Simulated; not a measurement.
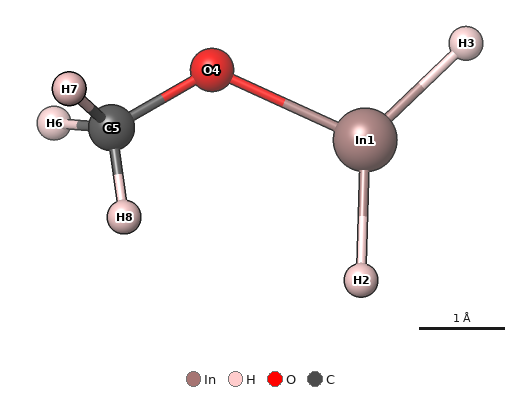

Fig. 1: The starting structure (ball-and-stick view, seen at a tilt; atoms are numbered from 1 in the order of the input). Sticks mark near contacts. Bond lengths as drawn: C–H 1.10 Å, C–O 1.41 Å, H–In 1.71 to 1.72 Å and In–O 2.00 Å.

**Molecular dynamics of CH5InO**

System: CH5InO (InH2(OMe)).
Method: RKS PBE-d3bj/def2-SVP.

The geometry comes from this level: B3LYP-D4/def2-TZVP. Figures and captions count atoms from 1; the log counts them from 0 in places.

**Output**
```
Functional definition: PBE
  name "PBE"
  cite "Perdew, Burke & Ernzerhof, Phys. Rev. Lett. 77, 3865 (1996) doi:10.1103/PhysRevLett.77.3865"
  parent pbe
  parameter kappa = 0.804
  parameter beta = 0.06672455060314922
  exchange = pbe_x(kappa = kappa, mu = beta*pi^2/3)
  correlation = pbe_c(beta = beta)
these checks for a lower state are left out or cut short: starts
907 factors; their error is unknown
mean field evaluation 1: about -8323.9259 eV, gradient 6.0e1 eV
mean field evaluation 2: about -8174.0885 eV, gradient 2.1e2 eV
mean field evaluation 4: about -8331.1556 eV, gradient 2.4e1 eV
mean field evaluation 8: about -8332.2480 eV, gradient 4.4e-2 eV
mean field evaluation 16: about -8332.2257 eV, gradient 7.1e-5 eV
mean field -8332.22569539 eV, -306.2036465203 hartree, gradient 7.1e-5 eV, S^2 0.000000; 0 other end points of the search recorded, 0 dependent functions left out
the calculation of the forces begins
reference -8332.22574096 eV, -306.2036481948 hartree; 20, 20 occupied and 59, 59 virtual orbitals, 907 factors
md step     0: t =     0.00 fs  T =  1312.5 K  F+E_penalty+E_count = -8332.33730789 eV  E_kin = 1.357230 eV  (25 SCF iters)
these checks for a lower state are left out or cut short: starts, cluster_reference, orbital_swaps, neighbouring_geometries, increment
907 factors; their error is unknown
mean field -8332.21467048 eV, -306.2032413623 hartree, gradient 1.6e-5 eV, S^2 0.000000; 0 other end points of the search recorded, 0 dependent functions left out
[... from here on the field's lines of each further geometry are left out, up to the last ...]
md step     1: t =     0.50 fs  T =  1311.0 K  F+E_penalty+E_count = -8332.32653057 eV  E_kin = 1.355716 eV  (28 SCF iters)
md step     2: t =     1.00 fs  T =  1241.4 K  F+E_penalty+E_count = -8332.28036781 eV  E_kin = 1.283697 eV  (27 SCF iters)
md step     3: t =     1.50 fs  T =  1202.2 K  F+E_penalty+E_count = -8332.20867066 eV  E_kin = 1.243221 eV  (27 SCF iters)
md step     4: t =     2.00 fs  T =  1007.2 K  F+E_penalty+E_count = -8332.11795059 eV  E_kin = 1.041525 eV  (27 SCF iters)
md step     5: t =     2.50 fs  T =   909.8 K  F+E_penalty+E_count = -8332.02199781 eV  E_kin = 0.940795 eV  (27 SCF iters)
md step     6: t =     3.00 fs  T =   812.6 K  F+E_penalty+E_count = -8331.92980877 eV  E_kin = 0.840247 eV  (27 SCF iters)
md step     7: t =     3.50 fs  T =   725.4 K  F+E_penalty+E_count = -8331.84743246 eV  E_kin = 0.750163 eV  (29 SCF iters)
md step     8: t =     4.00 fs  T =   751.3 K  F+E_penalty+E_count = -8331.78439947 eV  E_kin = 0.776932 eV  (28 SCF iters)
md step     9: t =     4.50 fs  T =   634.3 K  F+E_penalty+E_count = -8331.74216587 eV  E_kin = 0.655924 eV  (27 SCF iters)
md step    10: t =     5.00 fs  T =   585.5 K  F+E_penalty+E_count = -8331.71951418 eV  E_kin = 0.605480 eV  (28 SCF iters)
md step    11: t =     5.50 fs  T =   497.4 K  F+E_penalty+E_count = -8331.71521911 eV  E_kin = 0.514348 eV  (29 SCF iters)
md step    12: t =     6.00 fs  T =   524.4 K  F+E_penalty+E_count = -8331.73358138 eV  E_kin = 0.542275 eV  (28 SCF iters)
md step    13: t =     6.50 fs  T =   538.5 K  F+E_penalty+E_count = -8331.77247417 eV  E_kin = 0.556801 eV  (28 SCF iters)
md step    14: t =     7.00 fs  T =   658.6 K  F+E_penalty+E_count = -8331.81944903 eV  E_kin = 0.681048 eV  (27 SCF iters)
the calculation of the forces begins
reference -8331.74972426 eV, -306.1861549039 hartree; 20, 20 occupied and 59, 59 virtual orbitals, 907 factors
these checks for a lower state are left out or cut short: starts
907 factors; their error is unknown
mean field -8331.74967887 eV, -306.1861532357 hartree, gradient 1.4e-5 eV, S^2 0.000000; 0 other end points of the search recorded, 0 dependent functions left out
the calculation of the forces begins
reference -8331.74972426 eV, -306.1861549039 hartree; 20, 20 occupied and 59, 59 virtual orbitals, 907 factors
md step    15: t =     7.50 fs  T =   669.3 K  F+E_penalty+E_count = -8331.86232839 eV  E_kin = 0.692155 eV  (11 SCF iters)
```

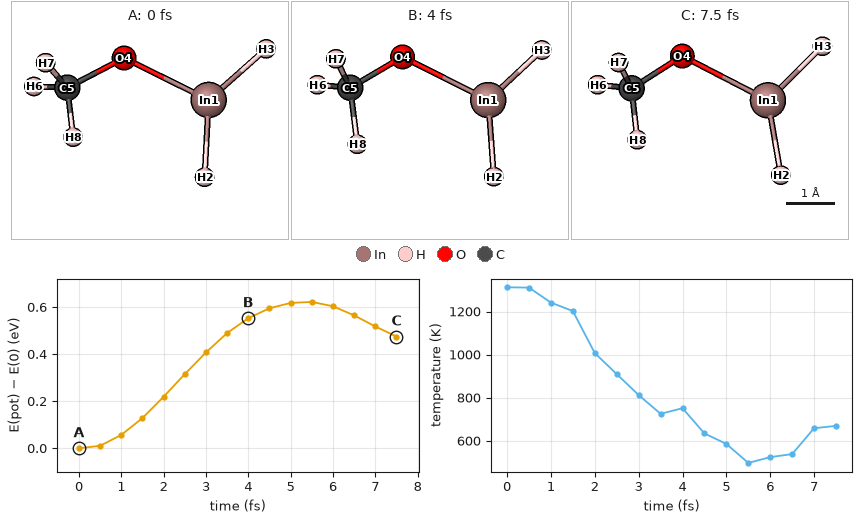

Fig. 2: Frames of the molecular dynamics (ball-and-stick, seen at a tilt) above the curves, on which the letters mark them. The trajectory kept here has 16 frames over 7.5 fs. The temperature starts at 1312 K, ranges from 497 to 1312 K and averages 607 K over the second half. The potential energy ends 0.475 eV above its first value. After an unweighted best fit of the last frame on the first, the root-mean-square displacement is 0.17 Å.

```
Total energy: -8331.86237378 eV, -306.1902946973 hartree
Atom 0 at     0.619271     1.453454     0.704706 Å, force     0.172716    -0.069781     0.430905 eV/Å
Atom 1 at     2.258684     0.919764     1.137518 Å, force    -0.410840    -0.064416    -0.344812 eV/Å
Atom 2 at    -0.172269     2.890530     1.147712 Å, force    -0.181939     0.444551     0.010325 eV/Å
Atom 3 at    -0.803662     0.203521    -0.068884 Å, force     0.358201     4.029278     1.192757 eV/Å
Atom 4 at    -0.436451    -1.011606    -0.464898 Å, force    -0.822377    -2.362307    -0.661735 eV/Å
Atom 5 at    -0.768884    -1.078447    -1.551376 Å, force    -0.044862    -1.044164     0.554286 eV/Å
Atom 6 at    -0.984151    -1.668624     0.306413 Å, force     0.629754    -0.706303    -1.406870 eV/Å
Atom 7 at     0.650764    -1.241900    -0.482306 Å, force     0.299347    -0.226858     0.225143 eV/Å
Dipole moment:     0.327718     0.041137     0.019395 e Å
Checks for a lower state left out: starts
```

**Trajectory as extended XYZ (Å, eV, eV/Å), 16 frames, from step=0 to step=15**
```
8
Properties=species:S:1:pos:R:3:forces:R:3 step=0 time_fs=0.0 energy=-8332.33731 temperature=1312.5
In    0.6160    1.4486    0.7189    0.2526   0.2023   0.1420
H     2.1569    0.6938    0.8072    0.1965  -0.0955   0.0114
H    -0.0549    2.9603    1.1426   -0.0938   0.1593   0.0389
O    -0.7686    0.2523   -0.0925   -0.4000  -0.2214  -0.1858
C    -0.5280   -1.0595   -0.5451   -0.0327   0.7583   0.2879
H    -0.7689   -1.1412   -1.6117   -0.1376  -0.1088  -0.5966
H    -1.1663   -1.7686   -0.0047   -0.3496  -0.4433   0.2605
H     0.5138   -1.3857   -0.4148    0.5646  -0.2510   0.0418
8
Properties=species:S:1:pos:R:3:forces:R:3 step=1 time_fs=0.5 energy=-8332.32653 temperature=1311.0
In    0.6156    1.4485    0.7177    0.3031  -0.0046   0.1047
H     2.1641    0.7071    0.8354    0.1535  -0.1012  -0.0162
H    -0.0547    2.9413    1.1428   -0.1863   0.3627   0.0842
O    -0.7719    0.2471   -0.0917   -0.2681   0.2172  -0.0527
C    -0.5234   -1.0542   -0.5398    0.7865   0.4313   0.4163
H    -0.7696   -1.1303   -1.6024   -0.1887  -0.2282  -0.6856
H    -1.1574   -1.7444    0.0263   -0.2933  -0.6349   0.1759
H     0.5525   -1.3791   -0.4220   -0.3067  -0.0422  -0.0266
8
Properties=species:S:1:pos:R:3:forces:R:3 step=2 time_fs=1.0 energy=-8332.28037 temperature=1241.4
In    0.6155    1.4486    0.7165    0.3778  -0.2377   0.0604
H     2.1725    0.7193    0.8619    0.0912  -0.0980  -0.0456
H    -0.0536    2.9226    1.1417   -0.2875   0.5820   0.1363
O    -0.7754    0.2418   -0.0909   -0.1366   0.6770   0.0917
C    -0.5180   -1.0490   -0.5338    1.3132   0.1017   0.3881
H    -0.7720   -1.1199   -1.5965   -0.1940  -0.3419  -0.6301
H    -1.1495   -1.7224    0.0571   -0.1886  -0.7751   0.0543
H     0.5894   -1.3705   -0.4293   -0.9756   0.0920  -0.0551
8
Properties=species:S:1:pos:R:3:forces:R:3 step=3 time_fs=1.5 energy=-8332.20867 temperature=1202.2
In    0.6154    1.4487    0.7154    0.4772  -0.4674   0.0208
H     2.1835    0.7307    0.8868    0.0000  -0.0802  -0.0770
H    -0.0549    2.9059    1.1384   -0.3824   0.7868   0.1868
O    -0.7787    0.2361   -0.0900   -0.0144   1.1558   0.2415
C    -0.5120   -1.0439   -0.5273    1.5841  -0.2752   0.3286
H    -0.7746   -1.1098   -1.5921   -0.1742  -0.4523  -0.5073
H    -1.1444   -1.7033    0.0886   -0.0086  -0.8359  -0.1381
H     0.6237   -1.3606   -0.4360   -1.4817   0.1685  -0.0552
8
Properties=species:S:1:pos:R:3:forces:R:3 step=4 time_fs=2.0 energy=-8332.11795 temperature=1007.2
In    0.6155    1.4490    0.7144    0.5599  -0.6531  -0.0050
H     2.1933    0.7428    0.9111   -0.0769  -0.0677  -0.1082
H    -0.0580    2.8916    1.1363   -0.4641   0.9579   0.2282
O    -0.7816    0.2308   -0.0887    0.0927   1.6055   0.3780
C    -0.5057   -1.0389   -0.5213    1.6840  -0.7098   0.3672
H    -0.7755   -1.1002   -1.5877   -0.1605  -0.5571  -0.4104
H    -1.1412   -1.6888    0.1206    0.2420  -0.7994  -0.4132
H     0.6554   -1.3518   -0.4426   -1.8770   0.2237  -0.0367
8
Properties=species:S:1:pos:R:3:forces:R:3 step=5 time_fs=2.5 energy=-8332.02200 temperature=909.8
In    0.6158    1.4492    0.7134    0.6144  -0.8039  -0.0228
H     2.2011    0.7554    0.9346   -0.1330  -0.0629  -0.1384
H    -0.0625    2.8783    1.1375   -0.5351   1.1004   0.2624
O    -0.7846    0.2259   -0.0876    0.1810   2.0236   0.5073
C    -0.4994   -1.0340   -0.5157    1.6523  -1.1456   0.4473
H    -0.7753   -1.0922   -1.5835   -0.1521  -0.6524  -0.3293
H    -1.1377   -1.6797    0.1519    0.5083  -0.7064  -0.7205
H     0.6816   -1.3419   -0.4491   -2.1357   0.2472  -0.0060
8
Properties=species:S:1:pos:R:3:forces:R:3 step=6 time_fs=3.0 energy=-8331.92981 temperature=812.6
In    0.6162    1.4494    0.7125    0.6630  -0.9330  -0.0342
H     2.2096    0.7690    0.9581   -0.1906  -0.0574  -0.1692
H    -0.0679    2.8664    1.1388   -0.5974   1.2218   0.2918
O    -0.7876    0.2214   -0.0868    0.2526   2.4405   0.6394
C    -0.4930   -1.0296   -0.5101    1.5144  -1.5294   0.4864
H    -0.7765   -1.0845   -1.5798   -0.1285  -0.7455  -0.2277
H    -1.1346   -1.6719    0.1817    0.7476  -0.6241  -1.0092
H     0.7000   -1.3289   -0.4538   -2.2611   0.2271   0.0228
8
Properties=species:S:1:pos:R:3:forces:R:3 step=7 time_fs=3.5 energy=-8331.84743 temperature=725.4
In    0.6165    1.4496    0.7115    0.7077  -1.0228  -0.0315
H     2.2186    0.7850    0.9826   -0.2467  -0.0537  -0.2002
H    -0.0732    2.8570    1.1400   -0.6462   1.3129   0.3127
O    -0.7900    0.2175   -0.0856    0.2990   2.8371   0.7632
C    -0.4866   -1.0255   -0.5048    1.3633  -1.8345   0.4910
H    -0.7777   -1.0767   -1.5760   -0.1054  -0.8349  -0.1389
H    -1.1301   -1.6639    0.2087    0.9222  -0.5867  -1.2429
H     0.7115   -1.3147   -0.4569   -2.2939   0.1826   0.0467
8
Properties=species:S:1:pos:R:3:forces:R:3 step=8 time_fs=4.0 energy=-8331.78440 temperature=751.3
In    0.6168    1.4498    0.7104    0.7262  -1.0342  -0.0033
H     2.2280    0.8037    1.0079   -0.2993  -0.0513  -0.2312
H    -0.0812    2.8515    1.1422   -0.6615   1.3336   0.3133
O    -0.7917    0.2139   -0.0843    0.3192   3.2250   0.8831
C    -0.4805   -1.0215   -0.4990    1.2502  -2.0931   0.3420
H    -0.7781   -1.0704   -1.5743   -0.0714  -0.9091   0.0130
H    -1.1202   -1.6557    0.2320    0.9997  -0.6107  -1.3900
H     0.7182   -1.3015   -0.4601   -2.2631   0.1397   0.0732
8
Properties=species:S:1:pos:R:3:forces:R:3 step=9 time_fs=4.5 energy=-8331.74217 temperature=634.3
In    0.6173    1.4499    0.7094    0.7079  -0.9751   0.0448
H     2.2374    0.8224    1.0327   -0.3519  -0.0470  -0.2607
H    -0.0917    2.8504    1.1440   -0.6382   1.2796   0.2912
O    -0.7932    0.2104   -0.0833    0.3291   3.5956   0.9961
C    -0.4742   -1.0180   -0.4931    1.1362  -2.3118   0.0806
H    -0.7778   -1.0663   -1.5751   -0.0274  -0.9672   0.2206
H    -1.1065   -1.6479    0.2520    1.0150  -0.6720  -1.4768
H     0.7205   -1.2895   -0.4638   -2.1707   0.0979   0.1040
8
Properties=species:S:1:pos:R:3:forces:R:3 step=10 time_fs=5.0 energy=-8331.71951 temperature=585.5
In    0.6179    1.4502    0.7084    0.6688  -0.8864   0.0986
H     2.2455    0.8397    1.0551   -0.3980  -0.0425  -0.2860
H    -0.1029    2.8527    1.1428   -0.5957   1.1930   0.2589
O    -0.7947    0.2072   -0.0819    0.3370   3.9017   1.0883
C    -0.4679   -1.0156   -0.4877    1.0031  -2.4761  -0.1350
H    -0.7759   -1.0639   -1.5745   -0.0093  -1.0139   0.3658
H    -1.0911   -1.6423    0.2691    1.0045  -0.7330  -1.5341
H     0.7184   -1.2791   -0.4686   -2.0105   0.0572   0.1435
8
Properties=species:S:1:pos:R:3:forces:R:3 step=11 time_fs=5.5 energy=-8331.71522 temperature=497.4
In    0.6183    1.4507    0.7075    0.6093  -0.7807   0.1528
H     2.2514    0.8576    1.0757   -0.4246  -0.0442  -0.3059
H    -0.1153    2.8562    1.1400   -0.5458   1.0954   0.2230
O    -0.7965    0.2047   -0.0800    0.3494   4.1175   1.1637
C    -0.4619   -1.0138   -0.4828    0.8384  -2.5874  -0.2976
H    -0.7741   -1.0617   -1.5719   -0.0088  -1.0545   0.4440
H    -1.0749   -1.6405    0.2823    0.9771  -0.7714  -1.5646
H     0.7127   -1.2712   -0.4742   -1.7950   0.0252   0.1846
8
Properties=species:S:1:pos:R:3:forces:R:3 step=12 time_fs=6.0 energy=-8331.73358 temperature=524.4
In    0.6185    1.4514    0.7068    0.5213  -0.6388   0.2114
H     2.2550    0.8755    1.0932   -0.4321  -0.0506  -0.3197
H    -0.1289    2.8618    1.1385   -0.4782   0.9675   0.1795
O    -0.7985    0.2030   -0.0775    0.3586   4.2363   1.2102
C    -0.4559   -1.0123   -0.4783    0.5923  -2.6553  -0.4071
H    -0.7726   -1.0622   -1.5680   -0.0171  -1.0747   0.4879
H    -1.0573   -1.6428    0.2927    0.9429  -0.7723  -1.5823
H     0.7028   -1.2638   -0.4793   -1.4877  -0.0120   0.2200
8
Properties=species:S:1:pos:R:3:forces:R:3 step=13 time_fs=6.5 energy=-8331.77247 temperature=538.5
In    0.6187    1.4521    0.7062    0.4127  -0.4657   0.2763
H     2.2567    0.8920    1.1085   -0.4247  -0.0584  -0.3285
H    -0.1434    2.8692    1.1392   -0.3934   0.8133   0.1294
O    -0.8003    0.2026   -0.0747    0.3648   4.2456   1.2187
C    -0.4495   -1.0114   -0.4741    0.2469  -2.6452  -0.4660
H    -0.7720   -1.0661   -1.5625   -0.0311  -1.0750   0.5024
H    -1.0362   -1.6481    0.3010    0.8818  -0.7539  -1.5729
H     0.6888   -1.2566   -0.4831   -1.0570  -0.0607   0.2406
8
Properties=species:S:1:pos:R:3:forces:R:3 step=14 time_fs=7.0 energy=-8331.81945 temperature=658.6
In    0.6190    1.4528    0.7055    0.2905  -0.2744   0.3489
H     2.2573    0.9068    1.1236   -0.4131  -0.0640  -0.3362
H    -0.1585    2.8784    1.1422   -0.2938   0.6384   0.0730
O    -0.8022    0.2029   -0.0718    0.3700   4.1687   1.2100
C    -0.4430   -1.0112   -0.4699   -0.2307  -2.5384  -0.5337
H    -0.7717   -1.0709   -1.5567   -0.0386  -1.0693   0.5203
H    -1.0114   -1.6564    0.3062    0.7768  -0.7301  -1.5210
H     0.6707   -1.2494   -0.4840   -0.4611  -0.1309   0.2386
8
Properties=species:S:1:pos:R:3:forces:R:3 step=15 time_fs=7.5 energy=-8331.86233 temperature=669.3
In    0.6193    1.4535    0.7047    0.1727  -0.0698   0.4309
H     2.2587    0.9198    1.1375   -0.4108  -0.0644  -0.3448
H    -0.1723    2.8905    1.1477   -0.1819   0.4446   0.0103
O    -0.8037    0.2035   -0.0689    0.3582   4.0293   1.1928
C    -0.4365   -1.0116   -0.4649   -0.8224  -2.3623  -0.6617
H    -0.7689   -1.0784   -1.5514   -0.0449  -1.0442   0.5543
H    -0.9842   -1.6686    0.3064    0.6298  -0.7063  -1.4069
H     0.6508   -1.2419   -0.4823    0.2993  -0.2269   0.2251
```

The run was set up as follows.

**The input**
```yaml
crystal:
  periodic: [false, false, false]
  atoms:
    - {symbol: In, position_ang: [0.615988, 1.448616, 0.718924]}
    - {symbol: H, position_ang: [2.156921, 0.693762, 0.807162]}
    - {symbol: H, position_ang: [-0.054918, 2.960305, 1.142604]}
    - {symbol: O, position_ang: [-0.768577, 0.252271, -0.092473]}
    - {symbol: C, position_ang: [-0.528011, -1.059514, -0.545080]}
    - {symbol: H, position_ang: [-0.768883, -1.141151, -1.611673]}
    - {symbol: H, position_ang: [-1.166309, -1.768624, -0.004660]}
    - {symbol: H, position_ang: [0.513810, -1.385685, -0.414803]}
basis:
  gaussian: {orbitals: def2-SVP}
hamiltonian: {xc: {name: PBE}, dispersion: d3bj}
md: {timestep: 0.5 fs, n_steps: 15, ensemble: nvt_langevin, temperature: 1500, initial_velocities: maxwell_boltzmann, friction: 0.01, seed: 125}
scf: {omitted_lower_state_checks: [starts]}
```

Command:
```bash
dft run in.yaml --threads 4 --pin off --events-out ev --progress --plain --max-ram 3916MiB
```

**Results in brief**

| quantity | value |
| --- | --- |
| outcome | finished |
| mean temperature over the second half | 607 K |
| trajectory | 15 steps, 7.5 fs |
| ensemble | nvt_langevin |
| temperature in the input | 1500 K |
| time step | 0.5 fs |
| potential energy (last step) | −8331.8624 eV |
| mean-field energy (last step) | −8331.7497 eV |
| dispersion energy (last step) | −0.1126 eV |
| SCF solution under orbital rotations (last step) | stable |
| largest force (length of the vector) (last step) | 4.217 eV/Å |
| dipole moment (last step) | 1.59 D |
| hardware | 4 threads of Arm Neoverse V1, 23 GiB of memory available, shared host |
| wall time | 10 s (CPU time 35 s) |
| peak memory | 0.12 GiB |

So short a trajectory is not equilibrated. The logged temperature at the start can lie below the typed one, since it is counted over all degrees of freedom. The mean temperature stays far from the 1500 K of the thermostat over the second half: the run isn't equilibrated.
